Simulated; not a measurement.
ZnNi: single-point calculation

- system: ZnNi (P4/mmm, 2 atoms in the cell)
- method: DFT PBE, scalar-relativistic, plane waves, PAW, no spin polarisation

The structure derives from an entry of the Crystallography Open Database. It belongs to a series of runs on one base structure; here: bands on a fine mesh, Fermi surface.

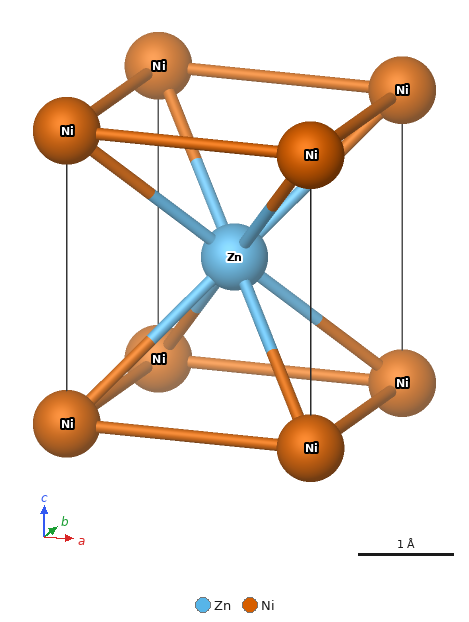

Figure 1. The input geometry (ball-and-stick view of the cell of the calculation, seen slightly off an axis).

Key numbers

| quantity | value |
| --- | --- |
| outcome | converged |
| space group (tolerance 0.01 Å) | P4/mmm (123) |
| electrons treated | 30 |
| free energy | −9159.2492 eV |
| Fermi energy | 14.899 eV |
| gap on the k-point mesh | none (metallic) |
| pressure | −1.41 GPa |
| largest force (length of the vector) | under 0.001 eV/Å |
| hardware | 4 threads of Intel Xeon (Sapphire Rapids), 64 GiB of memory available, shared host |
| wall time | 3.6 s (CPU time 12 s) |
| peak memory | 0.57 GiB |

Notes

The run has no spin polarisation, so a magnetic state may lie lower.

Input file
```yaml
crystal:
  lattice:
    - [2.7541795128, 0.0, 0.0]
    - [0.0, 2.7541795128, 0.0]
    - [0.0, 0.0, 3.2139983664]
  atoms:
    - { symbol: Zn, position: [0.5, 0.5, 0.5] }
    - { symbol: Ni, position: [0.0, 0.0, 0.0] }
basis:
  ecutwfc: 420
  ecutrho_ratio: 4
kpoints:
  mp_grid: { grid: [12, 12, 10] }
hamiltonian:
  xc: pbe
scf:
  occupations: { method: gaussian, width: 0.05 }
output:
  forces: true
  stress: true
  eigenvalues: true
  eigenstates:
    nscf_kmesh: { grid: [22, 22, 18] }
    de_dk: true
    e_range: [-2.5, 2.5]
  write_density: true
  write_potential: true
  elf: true
  volumetric_format: npy
```

Run as:
```bash
dft run input.yaml --threads 4 --pin off --max-ram 9216MiB --backend cpu --events-out ev --progress --plain --runs-dir out
```

What the program printed
```
Engine: dft, x86_64-unknown-linux-gnu
Pseudopotentials: kind: paw
Pseudopotential: Zn, paw, valence charge 12, recommended cutoff 420 eV (normal), Zn.paw
Pseudopotential: Ni, paw, valence charge 18, recommended cutoff 420 eV (normal), Ni.paw
Functional definition: PBE
  parameter kappa = 0.804
  parameter beta = 0.06672455060314922
  exchange = pbe_x(kappa = kappa, mu = beta*pi^2/3)
  correlation = pbe_c(beta = beta)
Crystal: 2 atoms, lattice volume = 24.380 Å³
Basis set: ecut = 420 eV, 495 PW (Γ), exchange–correlation on 40×40×48 points (8 copies of the dense FFT grid, shifted against one another)
Bands: 19, of which v1, the nominal top of the filled ones, is band 15 counted from 1 (14 counted from 0)
Symmetry: 16 space group operations
Space group: P4/mmm (ITA 123), of the structure as read, at distance tolerance 2.9e-5 Å
k-points: 168 of 1440
Non-local potential: Zn, projectors of the file, l = 0: 2, l = 1: 2, l = 2: 3, l = 3: 1
Non-local potential: Ni, projectors of the file, l = 0: 3, l = 1: 2, l = 2: 3, l = 3: 1
PAW form: soft (Blöchl's): semilocal exchange-correlation on the pseudo side does not see the compensation charge
PAW one-centre angular grid: Zn, 590 points (default); XC on 64 Gauss nodes
PAW one-centre angular grid: Ni, 590 points (default); XC on 64 Gauss nodes
Initial density: superposition of atomic densities (neutral atoms: chi_scale 0, normalization atom), corrected by the library's trained network
Initial wavefunctions: pseudopotential atomic-orbital guess
Functional: x = pbe(κ = 0.804, μ = 0.2195149727645171), c = pbe(β = 0.06672455060314922)
SCF iter   1: F=—  HF=-9159.249144 eV  |F-HF|=—  |Δ(HF+E_count)|=         —  Δρ=5.41e-3  dr2=3.73e-3  ethr=1.77e-3  ⟨swp⟩=5.6  Hψ=13944  notcnv=0
preconditioner: auto → none  [metal: Δε(μ)=0.010 eV  Ē_g=11.175 eV  σ=0.050 eV  W_gap=0.11  n_scr=6 (ndim 8)  ℏωp=35.3 eV  f_vac=0.000  D(μ)=0.63/eV (n_scr^D=2)  sad-step TF]
SCF iter   2: F=—  HF=-9159.249475 eV  |F-HF|=—  |Δ(HF+E_count)|=   3.31e-4  Δρ=3.37e-3  dr2=1.99e-3  ethr=1.24e-5  ⟨swp⟩=2.1  Hψ=5826  notcnv=0
SCF iter   3: F=—  HF=-9159.249241 eV  |F-HF|=—  |Δ(HF+E_count)|=   2.34e-4  Δρ=6.52e-4  dr2=7.67e-5  ethr=6.63e-6  ⟨swp⟩=1.5  Hψ=3420  notcnv=0
SCF iter   4: F=—  HF=-9159.249245 eV  |F-HF|=—  |Δ(HF+E_count)|=   4.01e-6  Δρ=2.21e-4  dr2=5.36e-6  ethr=2.56e-7  ⟨swp⟩=2.0  Hψ=5032  notcnv=0  defer=1
SCF iter   5: F=—  HF=-9159.249243 eV  |F-HF|=—  |Δ(HF+E_count)|=   2.26e-6  Δρ=4.67e-5  dr2=1.69e-7  ethr=1.79e-8  ⟨swp⟩=2.0  Hψ=4294  notcnv=0  defer=1
SCF iter   6: F=—  HF=-9159.249242 eV  |F-HF|=—  |Δ(HF+E_count)|=   2.83e-7  Δρ=1.02e-5  dr2=1.41e-8  ethr=5.63e-10  ⟨swp⟩=2.1  Hψ=4750  notcnv=0  defer=1
SCF iter   7: F=—  HF=-9159.249242 eV  |F-HF|=—  |Δ(HF+E_count)|=  2.78e-10  Δρ=3.30e-6  dr2=2.07e-9  ethr=4.69e-11  ⟨swp⟩=2.0  Hψ=5023  notcnv=0  defer=1
SCF iter   8: F=-9159.249242 eV  HF=-9159.249242 eV  |F-HF|=0.00e0  |Δ(HF+E_count)|=  5.09e-11  Δρ=3.28e-7  dr2=8.16e-12  ethr=1.00e-12  ⟨swp⟩=5.8  Hψ=17439  notcnv=0
SCF 1 converged in 8 iterations: F = -9159.249242 eV  dr2 = 8.16e-12
  greatest PAW one-centre occupation: 1.001 electrons in one spin orbital (limit 2), on the Ni atom at site 1 (counted from 0), in its partial waves of l = 1
```

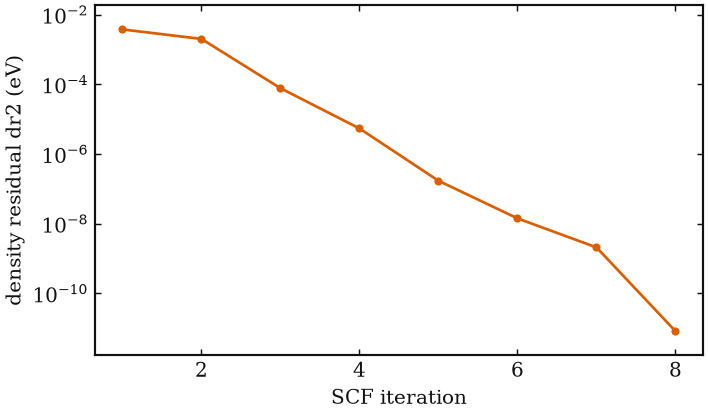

Figure 2. Convergence of the self-consistent field: density residual dr2 against the SCF iteration. The residual falls at every step.

```
NSCF: frozen V_eff on 780 k-points
SCF converged after 8 iterations
Free energy (F): -9159.249242 eV
Harris-Foulkes:  -9159.249242 eV  (|F-HF|=0.00e0)
Internal energy: -9159.248507 eV  (E = F + TS)
E sigma→0 (E₀):  -9159.248875 eV
Entropy (-TS):   -0.000736 eV (-0.368 meV/atom)
Fermi energy:    14.898900 eV
--- Per-component energies (eV) ---
  E_band       = -238.835881
  E_kinetic    = 415.984485
  E_local      = -5160.844613  (includes V_loc(G=0)·N_el)
  E_nonlocal   = 1250.254344
  E_hartree    = 2171.353726
  E_xc         = -222.901233
  E_vxc        = -162.504383  (∫ρ·V_xc dr)
  E_paw        = -3458.484917  (= ΣΔE_a)
  E_vpaw       = -924.433338  (= ΣTr[D̂ρ^β])
  E_aug_tail   = 0.000173  (compensation charges beyond the density's cutoff)
  E_ewald      = -4154.610473
  E_smearing   = -0.000736  (= −TS)
  E_closure    = 0.000000  (closes the sum)
  Σ components = -9159.249242   (vs F -9159.249242, Δ=0.00e0)
--- Forces (eV/Å), atoms counted from 1 ---
  atom   1  Zn     0.00000000    -0.00000000    -0.00000000
  atom   2  Ni    -0.00000000     0.00000000     0.00000000
  max |Σ_I F_I| component: 4.60e-29 eV/Å
--- Stress (GPa, compression-positive) ---
       -1.967246      -0.000000      -0.000000
       -0.000000      -1.967246      -0.000000
       -0.000000      -0.000000      -0.304174
  P = ⅓ Tr σ = -1.4129 GPa (-14.129 kbar)
--- Band table (eV; the first three rows and the last of 168) ---
  k-point 0: bands = ["-88.0134", "-48.4226", "-48.4092", "-48.4092", "4.8306", "7.2538", "7.3373", "8.0683", "8.0683", "8.2219", "12.5818", "12.7604", "13.9486", "13.9486", "14.1325", "18.6513", "23.9532", "23.9532", "24.5224"]
  k-point 1: bands = ["-88.0133", "-48.4232", "-48.4092", "-48.4092", "4.9805", "7.2669", "7.3657", "8.0653", "8.0653", "8.2252", "12.5699", "12.7081", "13.8990", "13.8990", "14.1283", "17.6480", "24.1908", "24.1908", "25.8135"]
  k-point 2: bands = ["-88.0133", "-48.4246", "-48.4091", "-48.4091", "5.4184", "7.3017", "7.4510", "8.0574", "8.0574", "8.2339", "12.4673", "12.5384", "13.7739", "13.7739", "14.1172", "15.9128", "24.8767", "24.8767", "28.4102"]
  k-point 167: bands = ["-88.0077", "-48.4430", "-48.4430", "-48.4214", "7.3139", "7.5218", "7.5218", "8.3348", "8.5236", "11.6315", "11.8196", "11.8196", "14.1146", "14.5181", "19.7206", "20.1279", "20.1279", "20.2830", "20.2830"]
--- Fermi surface from the table of eigenstates, both spin states counted (twice the sheets' area in a run without spin) ---
  How far the three rows differ hints at the mesh's error and does not bound it.
  reading                E - E_F (eV)   area (Å⁻²)  resistivity times mean free path along x, y, z (Ω·m²), under one mean free path over the surface
  by tetrahedra               -0.0457       30.199  1.3764e-15  1.3764e-15  6.6208e-16
  by the states' slopes  not read: the table lacks a row of a band that the level cuts (widen output.eigenstates.e_range, raise output.eigenstates.top_band)
  on every second point       -0.0099       29.004  1.3953e-15  1.3953e-15  7.0777e-16
```

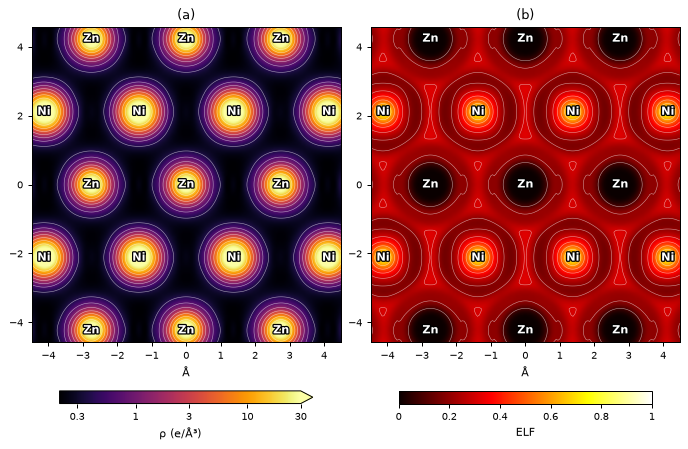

Figure 3. (a) valence electron density; (b) electron localisation function on the (101) plane of the conventional cell. Atoms in the plane: Zn and Ni. Zn–Ni (2.52 Å): ρ is about 0.28 e/Å³ halfway; the ELF is about 0.25 at the midpoint (no localised pair between them). Zn–Zn (2.75 Å): the density is about 0.24 e/Å³ at the midpoint, with its minimum of 0.21 e/Å³ about 1.5 Å from Zn; the ELF is about 0.25 at the midpoint; no shared electron pair. Ni–Ni (2.75 Å): the density is about 0.25 e/Å³ at the midpoint; the ELF is about 0.30 at the midpoint (no shared electron pair). Away from the nuclei the density in this plane falls to 0.21 e/Å³ at its lowest. The strong features right at Ni lie inside the PAW spheres (semicore, d or f shells) and say nothing about bonding. Core electrons are frozen (PAW), so the fields are smoothed inside the atomic spheres.

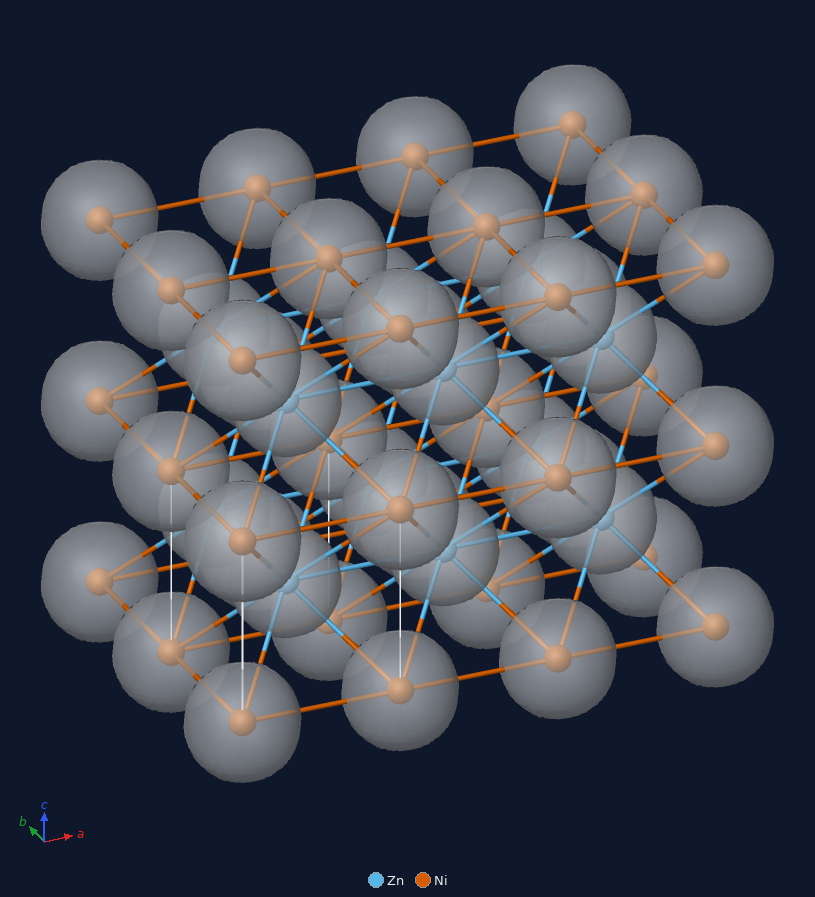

Figure 4. Isosurface of the valence pseudo-density at 0.5 e/Å³ (grey), seen at an oblique angle. Sticks mark near contacts. The outline is the cell set on symmetry axes. At this value the density breaks into separate islands; it holds about 85 % of the electrons treated as valence (semicore included). It is pinched off along the Zn–Ni (2.52 Å), Zn–Zn (2.75 Å) and Ni–Ni (2.75 Å) contacts. On the grid the lowest density along these lines, outside the cores, is 0.28 e/Å³ (Zn–Ni, 2.52 Å), 0.21 e/Å³ (Zn–Zn, 2.75 Å) and 0.24 e/Å³ (Ni–Ni, 2.75 Å).
